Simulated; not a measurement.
# RbScS2: convergence and level of theory in optics

Aim: to see which settings the spectrum of RbScS2 depends on, and what each costs.

Program: an electronic-structure code. Level of theory: DFT, PBE, plane-wave PAW, default files, scalar-relativistic, independent-particle optical response without local fields. Results are calculated unless marked as measured.

### Step 1. Set-up

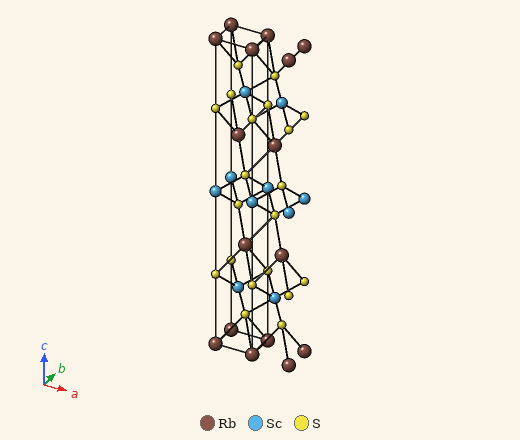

The starting structure, seen slightly off an axis (rubidium brown, scandium blue, sulfur yellow). 2×1×1 cells are drawn. This picture shows the conventional cell, with its axes. Bonds to atoms that aren't drawn are left out. Some periodic images of atoms are drawn too.

### Step 2. Spectrum

The spectrum is a sum over vertical transitions between filled and empty bands at the fixed density, so many empty bands are needed.

input.yaml reads:

```yaml
crystal:
  lattice:
    - [1.91495, 1.105596898, 7.552]
    - [-1.91495, 1.105596898, 7.552]
    - [0.0, -2.211193796, 7.552]
  atoms:
    - { symbol: Rb, position: [0.0, 0.0, 0.0] }
    - { symbol: Sc, position: [0.5, 0.5, 0.5] }
    - { symbol: S, position: [0.77189, 0.77189, 0.77189] }
    - { symbol: S, position: [0.22811, 0.22811, 0.22811] }
kpoints:
  mp_grid: { grid: [7, 7, 7] }
scf:
  occupations: { method: fixed }
hamiltonian:
  xc: pbe
  pseudopotentials: { kind: paw }
output:
  optics:
    e_range: [0, 22]
    de: 0.05
    sigma: 0.15
    nscf_kmesh: { grid: [10, 10, 10] }
    bands: { spectra_wanted_up_to: 22 }
```

Launch:

```console
dft run input.yaml --threads 4 --pin off --max-ram 8192MiB --backend cpu --events-out ev --progress --plain --runs-dir out
```

Numbers of over 12 decimals in the logs are rounded to 6 here.

The log of the run:

```text
[...]
Crystal: 4 atoms, lattice volume = 95.933 Å³
Basis set: ecut = 420 eV, 1885 PW (Γ), FFT grids on a1−a3, a2−a3, a3
Bands: 20, of which v1, the nominal top of the filled ones, is band 16 counted from 1 (15 counted from 0)
[...]
Space group: R-3m (ITA 166), of the structure as read, at distance tolerance 4.6e-5 Å
k-points: 44 of 343
[...]
preconditioner: auto → Resta (q_TF=auto, 2.272 Å⁻¹)  ε∞=4.8  [insulator: Δε(μ)=1.758 eV  Ē_g=9.099 eV  n_scr=22 (ndim 8)  ℏωp=17.8 eV  f_vac=0.015  ε∞_Penn≈4.8]
[...]
SCF 1 converged in 8 iterations: F = -7214.183773 eV  dr2 = 5.32e-12
[...]
SCF converged after 8 iterations
Free energy (F): -7214.183773 eV
[...]
Fermi energy:    6.461890 eV
[...]
(head of the table of spectra)
# eps_inf(xx yy zz) = 6.670199 6.670199 5.785593
# eps_inf_bands = all
# eps_inf_summed_bands(xx yy zz) = 6.658549 6.658549 5.773829
# eps_inf_completed(xx yy zz) = 6.670199 6.670199 5.785593
# k_sum = mesh_cells
# eps2_relative_error = 0.0015
# eps_inf_relative_error = 0.0037
# f_sum_n_eff(xx yy zz) = 25.783558 25.783558 25.751521 of n_electrons = 32.000000
# f_sum_n_eff_momentum_only(xx yy zz) = 28.033601 28.033601 28.000032
# n_bands = 66
# n_bands_set_by = photon_energy
# valid_up_to_ev = 29.324611
# evaluated_top_ev = 81.250000
# all_electron_strengths = true
# band_completion = completed
# lanczos_steps = 6
# wanted_up_to_ev = 22.000000
# change_inside_cells = 0.0001 (estimated)
```

Run time: 32 s. Hardware: 4 threads of Intel Xeon Platinum 8488C (Sapphire Rapids), shared host; peak memory 2 GiB.

Numbers from this step:

| Property | Result |
| --- | --- |
| electronic dielectric constant ε∞, mean over x, y and z (by symmetry where fewer were run) | 6.375 |
| absorption onset, first axis (α over 10⁴ cm⁻¹, or the direct gap if that lies higher) | 2.483 eV |
| main peak of Im epsilon, first axis | 2.935 eV |
| photocurrent from vertical transitions in a film 500 nm thick on a perfect mirror (two passes), AM1.5G, no front reflection, all carriers collected | 6.413 mA/cm² |
| least direct gap on the mesh | 2.483 eV |
| bands summed | 66 |
| spectra valid up to | 29.32 eV |
| program's estimate of the k-sum error in Im epsilon | 0.15 % |
| electrons in the f-sum | 25.78 |

The Im ε has structure finer than the step of the table below, so its rows give means over 1 eV, whole bins alone (the curve runs from 0 to 22 eV). Peaks (eV: height): E ∥ x or y 3.0: 11.1, 4.7: 8.44, 7.5: 5.18; E ∥ z 4.8: 9.06, 7.6: 7.20, 18.5: 2.04.

Im ε against photon energy; means over each step:

| photon energy (eV) | E ∥ x or y | E ∥ z |
| --- | --- | --- |
| 1 | 0 | 0 |
| 2 | 0.141 | 0.0310 |
| 3 | 7.66 | 3.40 |
| 4 | 4.91 | 3.83 |
| 5 | 7.31 | 6.90 |
| 6 | 5.41 | 4.89 |
| 7 | 2.93 | 5.15 |
| 8 | 3.42 | 5.83 |
| 9 | 3.07 | 3.05 |
| 10 | 2.67 | 2.70 |
| 11 | 2.23 | 2.32 |
| 12 | 2.01 | 1.92 |
| 13 | 1.67 | 1.36 |
| 14 | 1.41 | 1.01 |
| 15 | 1.75 | 0.963 |
| 16 | 1.37 | 0.721 |
| 17 | 1.22 | 1.21 |
| 18 | 1.19 | 1.47 |
| 19 | 0.771 | 1.36 |
| 20 | 0.490 | 0.620 |
| 21 | 0.507 | 0.610 |

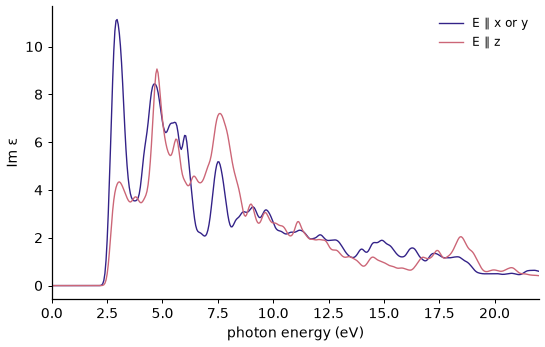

Im ε against photon energy.

### Step 3. Sum at the mesh points, 10×10×10

How good is the plain sum over mesh points?

Changes to input.yaml since step 2:

```diff
@@ -23,2 +23,3 @@
     nscf_kmesh: { grid: [10, 10, 10] }
+    kdotp_interpolation: "off"
     bands: { spectra_wanted_up_to: 22 }
```

The log of the run:

```text
[...]
Crystal: 4 atoms, lattice volume = 95.933 Å³
Basis set: ecut = 420 eV, 1885 PW (Γ), FFT grids on a1−a3, a2−a3, a3
Bands: 20, of which v1, the nominal top of the filled ones, is band 16 counted from 1 (15 counted from 0)
[...]
k-points: 44 of 343
[...]
SCF 1 converged in 8 iterations: F = -7214.183773 eV  dr2 = 5.32e-12
[...]
SCF converged after 8 iterations
Free energy (F): -7214.183773 eV
[...]
Fermi energy:    6.461890 eV
[...]
(head of the table of spectra)
# eps_inf(xx yy zz) = 6.681380 6.681380 5.785711
# eps_inf_bands = all
# eps_inf_summed_bands(xx yy zz) = 6.669731 6.669731 5.773946
# eps_inf_completed(xx yy zz) = 6.681380 6.681380 5.785711
# k_sum = mesh_points (output.optics.kdotp_interpolation: off)
# eps_inf_relative_error = 0.0052
# f_sum_n_eff(xx yy zz) = 25.785734 25.785734 25.752305 of n_electrons = 32.000000
# f_sum_n_eff_momentum_only(xx yy zz) = 28.036692 28.036692 28.000419
# n_bands = 66
# n_bands_set_by = photon_energy
# valid_up_to_ev = 29.349302
# evaluated_top_ev = 80.750000
# all_electron_strengths = true
# band_completion = completed
# lanczos_steps = 6
# wanted_up_to_ev = 22.000000
```

Wall time 12 s (4 threads); peak memory 0.97 GiB.

Read-outs, printed or worked out from the files:

```
electronic dielectric constant ε∞, mean over x, y and z (by symmetry where fewer were run) : 6.383
spectra valid up to                                                                        : 29.35 eV
electrons in the f-sum                                                                     : 25.79
```

The sum runs over mesh points 0.19 Å⁻¹ apart with no interpolation, so peaks are partly noise of the mesh and static values carry its error.

The Im ε, E ∥ x or y has structure finer than the step of the table below, so its rows give means over 1 eV, whole bins alone (the curve runs from 0 to 22 eV). Peaks (eV: height): base run 3.0: 11.1, 4.7: 8.44, 7.5: 5.18; sum at the mesh points, 10×10×10 2.9: 10.0, 4.8: 8.64, 7.5: 4.59.

The runs together, line E ∥ x or y. The Im ε, E ∥ x or y by photon energy; means over each step:

| photon energy (eV) | base run | sum at the mesh points, 10×10×10 |
| --- | --- | --- |
| 1 | 0 | 0 |
| 2 | 0.141 | 0.222 |
| 3 | 7.66 | 7.60 |
| 4 | 4.91 | 4.94 |
| 5 | 7.31 | 7.31 |
| 6 | 5.41 | 5.39 |
| 7 | 2.93 | 2.95 |
| 8 | 3.42 | 3.39 |
| 9 | 3.07 | 3.08 |
| 10 | 2.67 | 2.66 |
| 11 | 2.23 | 2.27 |
| 12 | 2.01 | 2.00 |
| 13 | 1.67 | 1.67 |
| 14 | 1.41 | 1.41 |
| 15 | 1.75 | 1.75 |
| 16 | 1.37 | 1.37 |
| 17 | 1.22 | 1.23 |
| 18 | 1.19 | 1.17 |
| 19 | 0.771 | 0.790 |
| 20 | 0.490 | 0.489 |
| 21 | 0.507 | 0.489 |

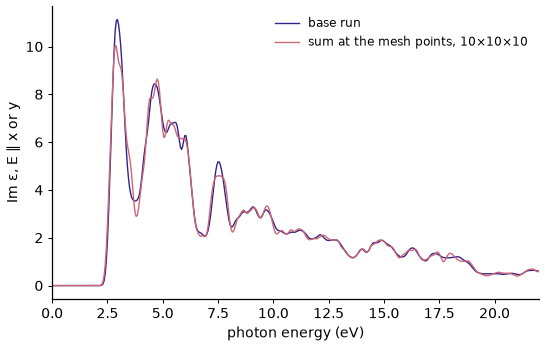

Im ε, E ∥ x or y against photon energy.

ε∞ stays at 6.38 and the least direct gap stays at 2.48 eV, in 38 % of the base run's time.

### Step 4. Norm-conserving files

Norm-conserving potentials need a higher cutoff and treat the core region otherwise than PAW, so they check the potentials.

This step: DFT, PBE, plane waves, norm-conserving files, scalar-relativistic, independent-particle optical response without local fields.

Changes to input.yaml since step 3:

```diff
@@ -16,3 +16,3 @@
   xc: pbe
-  pseudopotentials: { kind: paw }
+  pseudopotentials: { kind: nc }
 output:
@@ -23,3 +23,2 @@
     nscf_kmesh: { grid: [10, 10, 10] }
-    kdotp_interpolation: "off"
     bands: { spectra_wanted_up_to: 22 }
```

The log of the run:

```text
[...]
Crystal: 4 atoms, lattice volume = 95.933 Å³
Basis set: ecut = 1061.244064 eV, 7529 PW (Γ), FFT grids on a1−a3, a2−a3, a3
Bands: 20, of which v1, the nominal top of the filled ones, is band 16 counted from 1 (15 counted from 0)
[...]
k-points: 44 of 343
[...]
SCF 1 converged in 9 iterations: F = -2657.256818 eV  dr2 = 2.21e-9
[...]
SCF converged after 9 iterations
Free energy (F): -2657.256818 eV
[...]
Fermi energy:    6.503330 eV
[...]
(head of the table of spectra)
# eps_inf(xx yy zz) = 6.670169 6.670169 5.790927
# eps_inf_bands = all
# eps_inf_summed_bands(xx yy zz) = 6.660535 6.660535 5.781175
# eps_inf_completed(xx yy zz) = 6.670169 6.670169 5.790927
# k_sum = mesh_cells
# eps2_relative_error = 0.0016
# eps_inf_relative_error = 0.0038
# f_sum_n_eff(xx yy zz) = 26.189322 26.189322 26.158377 of n_electrons = 32.000000
# f_sum_n_eff_momentum_only(xx yy zz) = 33.934521 33.934521 33.924779
# n_bands = 66
# n_bands_set_by = photon_energy
# valid_up_to_ev = 29.320844
# evaluated_top_ev = 81.250000
# band_completion = completed
# lanczos_steps = 9
# wanted_up_to_ev = 22.000000
# change_inside_cells = 0.0001 (estimated)
```

It took 75 s on 4 threads; peak memory 3.3 GiB; 4.9 min of CPU time.

Read-outs, printed or worked out from the files:

| Property | Result |
| --- | --- |
| electronic dielectric constant ε∞, mean over x, y and z (by symmetry where fewer were run) | 6.377 |
| absorption onset, first axis (α over 10⁴ cm⁻¹, or the direct gap if that lies higher) | 2.490 eV |
| main peak of Im epsilon, first axis | 2.941 eV |
| photocurrent from vertical transitions in a film 500 nm thick on a perfect mirror (two passes), AM1.5G, no front reflection, all carriers collected | 6.315 mA/cm² |
| least direct gap on the mesh | 2.490 eV |
| spectra valid up to | 29.32 eV |
| program's estimate of the k-sum error in Im epsilon | 0.16 % |
| electrons in the f-sum | 26.19 |

The Im ε, E ∥ x or y has structure finer than the step of the table below, so its rows give means over 2 eV, whole bins alone (the curve runs from 0 to 22 eV). Peaks (eV: height): base run 3.0: 11.1, 4.7: 8.44, 7.5: 5.18; norm-conserving files 3.0: 11.1, 4.7: 8.42, 7.5: 5.18.

The runs together, line E ∥ x or y. The Im ε, E ∥ x or y by photon energy; means over each step:

| photon energy (eV) | base run | norm-conserving files |
| --- | --- | --- |
| 2 | 2.02 | 1.98 |
| 4 | 6.33 | 6.33 |
| 6 | 4.91 | 4.94 |
| 8 | 3.40 | 3.40 |
| 10 | 2.65 | 2.67 |
| 12 | 2.04 | 2.06 |
| 14 | 1.53 | 1.55 |
| 16 | 1.39 | 1.41 |
| 18 | 1.16 | 1.18 |
| 20 | 0.512 | 0.523 |

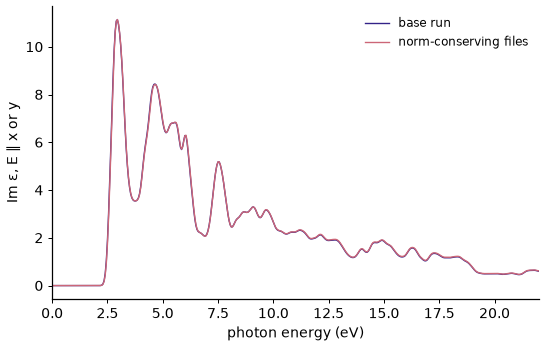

Im ε, E ∥ x or y against photon energy.

ε∞ stays at 6.38, the least direct gap goes from 2.48 to 2.49 eV, the onset goes from 2.48 to 2.49 eV and the main peak stays at 2.94 eV, at 2.3 times the base run's time.

### Step 5. All-electron LAPW

An all-electron basis checks the pseudopotential approximation; it sums at mesh points, without interpolation.

This step: DFT, PBE, all-electron LAPW, scalar-relativistic, independent-particle optical response without local fields.

Changes to input.yaml since step 4:

```diff
@@ -16,3 +16,3 @@
   xc: pbe
-  pseudopotentials: { kind: nc }
+  pseudopotentials: { kind: all_electron, lapw: {} }
 output:
```

The log of the run:

```text
[...]
Crystal: 4 atoms, lattice volume = 95.933 Å³
Basis set: ecut = 248.680587 eV, 823 PW (Γ), FFT grids on a1−a3, a2−a3, a3, exchange–correlation at level 2
Bands: 40, of which v1, the nominal top of the filled ones, is band 33 counted from 1 (32 counted from 0)
[...]
k-points: 44 of 343
[...]
SCF 1 converged in 13 iterations: F = -123650.417967 eV  dr2 = 7.47e-12
[...]
SCF converged after 13 iterations
Free energy (F): -123650.417967 eV
[...]
Fermi energy:    7.459979 eV
[...]
(head of the table of spectra)
# eps_inf(xx yy zz) = 6.671266 6.671266 5.775729
# eps_inf_bands = summed_not_served
# eps_inf_summed_bands(xx yy zz) = 6.671266 6.671266 5.775729
# eps_inf_relative_error = 0.0051
# f_sum_n_eff(xx yy zz) = 28.339538 28.339538 28.329149 of n_electrons = 66.000000
# n_bands = 88
# n_bands_set_by = photon_energy
# valid_up_to_ev = 31.308921
# evaluated_top_ev = 326.250000
```

Elapsed: 50 s, on 4 threads; peak memory 1.1 GiB.

Read-outs, printed or worked out from the files:

* electronic dielectric constant ε∞, mean over x, y and z (by symmetry where fewer were run): 6.373
* least direct gap on the mesh: 2.483 eV
* bands summed: 88
* spectra valid up to: 31.31 eV
* electrons in the f-sum: 28.34

The sum runs over mesh points 0.19 Å⁻¹ apart with no interpolation, so peaks are partly noise of the mesh and static values carry its error.

The Im ε, E ∥ x or y has structure finer than the step of the table below, so its rows give means over 1 eV, whole bins alone (the curve runs from 0 to 22 eV). Peaks (eV: height): base run 3.0: 11.1, 4.7: 8.44, 7.5: 5.18; all-electron LAPW 2.9: 10.1, 4.8: 8.64, 7.5: 4.59.

The runs together, line E ∥ x or y. The Im ε, E ∥ x or y by photon energy; means over each step:

| photon energy (eV) | base run | all-electron LAPW |
| --- | --- | --- |
| 1 | 0 | 0 |
| 2 | 0.141 | 0.221 |
| 3 | 7.66 | 7.60 |
| 4 | 4.91 | 4.94 |
| 5 | 7.31 | 7.31 |
| 6 | 5.41 | 5.39 |
| 7 | 2.93 | 2.95 |
| 8 | 3.42 | 3.39 |
| 9 | 3.07 | 3.08 |
| 10 | 2.67 | 2.66 |
| 11 | 2.23 | 2.26 |
| 12 | 2.01 | 2.00 |
| 13 | 1.67 | 1.67 |
| 14 | 1.41 | 1.41 |
| 15 | 1.75 | 1.75 |
| 16 | 1.37 | 1.37 |
| 17 | 1.22 | 1.23 |
| 18 | 1.19 | 1.17 |
| 19 | 0.771 | 0.790 |
| 20 | 0.490 | 0.490 |
| 21 | 0.507 | 0.490 |

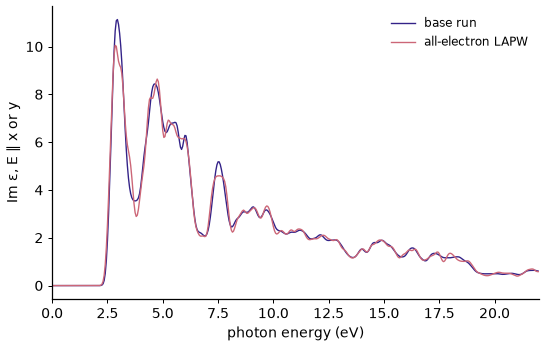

Im ε, E ∥ x or y against photon energy.

ε∞ hardly moves (6.375 to 6.373) and the least direct gap stays at 2.48 eV, at 1.6 times the base run's time. This run lacks the estimate for the higher bands; the summed bands alone gave 6.36 in the other. Part of this change is the error of a sum at mesh points without interpolation, not the method.

### Step 6. Runs side by side

Times are for 4 threads of Intel Xeon Platinum 8488C (Sapphire Rapids), shared host. Results by setting:

| no. | run | electronic dielectric constant ε∞, mean over x, y and z (by symmetry where fewer were run) | least direct gap on the mesh (eV) | time | memory (GiB) |
| --- | --- | --- | --- | --- | --- |
| 1 | spectrum | 6.375 | 2.483 | 32 s | 2.0 |
| 2 | sum at the mesh points, 10×10×10 (k not converged) | 6.383 | 2.483 | 12 s | 0.97 |
| 3 | norm-conserving files | 6.377 | 2.490 | 75 s | 3.3 |
| 4 | all-electron LAPW (k not converged) | 6.373 | 2.483 | 50 s | 1.1 |

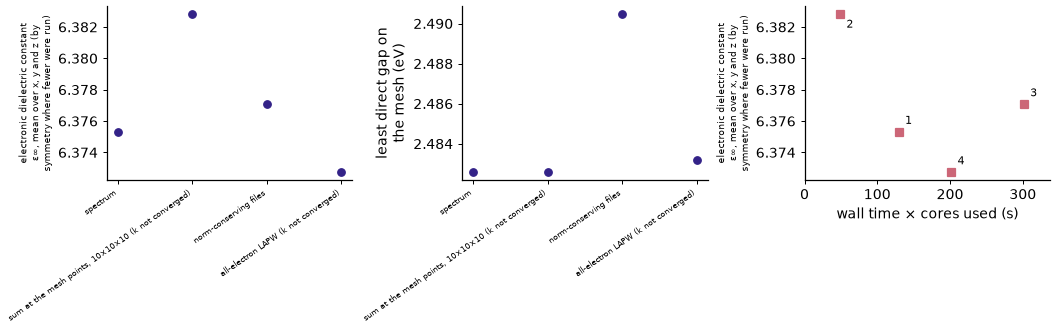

The series as plots; the last panel sets the first result against cost, with the runs numbered as in the table.

### Step 7. Summary of results

```
electronic dielectric constant ε∞, mean over x, y and z (by symmetry where fewer were run) (independent particles)                                  : 6.38
absorption onset, first axis (α over 10⁴ cm⁻¹, or the direct gap if that lies higher)                                                               : 2.48 eV
main peak of Im epsilon, first axis                                                                                                                 : 2.94 eV
photocurrent from vertical transitions in a film 500 nm thick on a perfect mirror (two passes), AM1.5G, no front reflection, all carriers collected : 6.41 mA/cm²
```

In words: ε∞ changes by under 1 % in “all-electron LAPW”, “sum at the mesh points, 10×10×10” and “norm-conserving files”. Lines 0.15 eV wide carry a tail of absorption under the direct gap, past the threshold already at 2.36 eV. Excitons and phonon-assisted transitions are missing, and so are local fields; PBE gaps are as a rule too small, which pulls the onset down and ε∞ up. In the base run ε includes the program's bounded estimate of what the bands above those summed add.

[Logs are printed without paths, hosts, clocks, repeated set-up lines and the standing remarks that a program may print on its own settings, such as how far it seeks lower states.]

[Hosts, paths, dates, database ids (printed as entryN), source tags and the programs' standing remarks are cut or masked in the printed files.]
